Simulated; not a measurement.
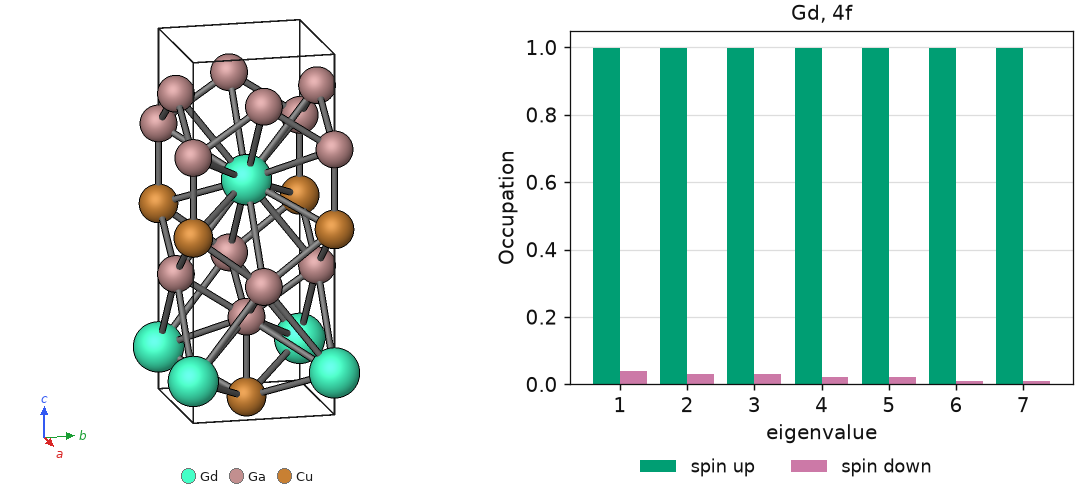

Eigenvalues of the local occupation matrix of the f shell (Löwdin-orthogonalised atomic projectors). The structure is drawn too.

System: GdGa3Cu, space group I4mm (No. 107), 5 atoms in the cell.

```
Gd Ga Cu
1.0
    -2.06634    2.06634    5.28385
     2.06634   -2.06634    5.28385
     2.06634    2.06634   -5.28385
Gd Ga Cu
1 3 1
Direct
  0.11609 0.11609 0.00000
  0.86627 0.36627 0.50000
  0.36627 0.86627 0.50000
  0.73590 0.73590 0.00000
  0.51410 0.51410 0.00000
```

Method: DFT PBEsol, scalar-relativistic, plane waves, PAW, spin-polarised, 6×6×6 k mesh, 420 eV cutoff.

How many states of the shell are filled, counting eigenvalues over 0.6?

Counting eigenvalues over 0.6 as filled, Gd has 7 filled f states (f⁷), 7 up and 0 down; the eigenvalues sum to 7.2. The small eigenvalues come from mixing with neighbours' orbitals.

The run may have settled in a state above the lowest, so this need not be the ground state. The atoms aren't at rest in this cell (largest force 1.4 eV/Å), so the relaxed material can differ. The k mesh is coarse for this system. Spin-orbit coupling is left out, which matters for Gd. Open shells can settle in several states, and this one need not be the lowest.

Run time: the PBEsol single point behind this (5 atoms in its input) took 10 s (wall time) on 8 threads of Arm Neoverse V1, with a peak memory of 0.66 GiB. The command was `dft run input.yaml --threads 8 --pin off --max-ram 14336MiB --backend cpu --events-out ev --progress --plain --runs-dir out`. The host was shared, and the program was a development build.
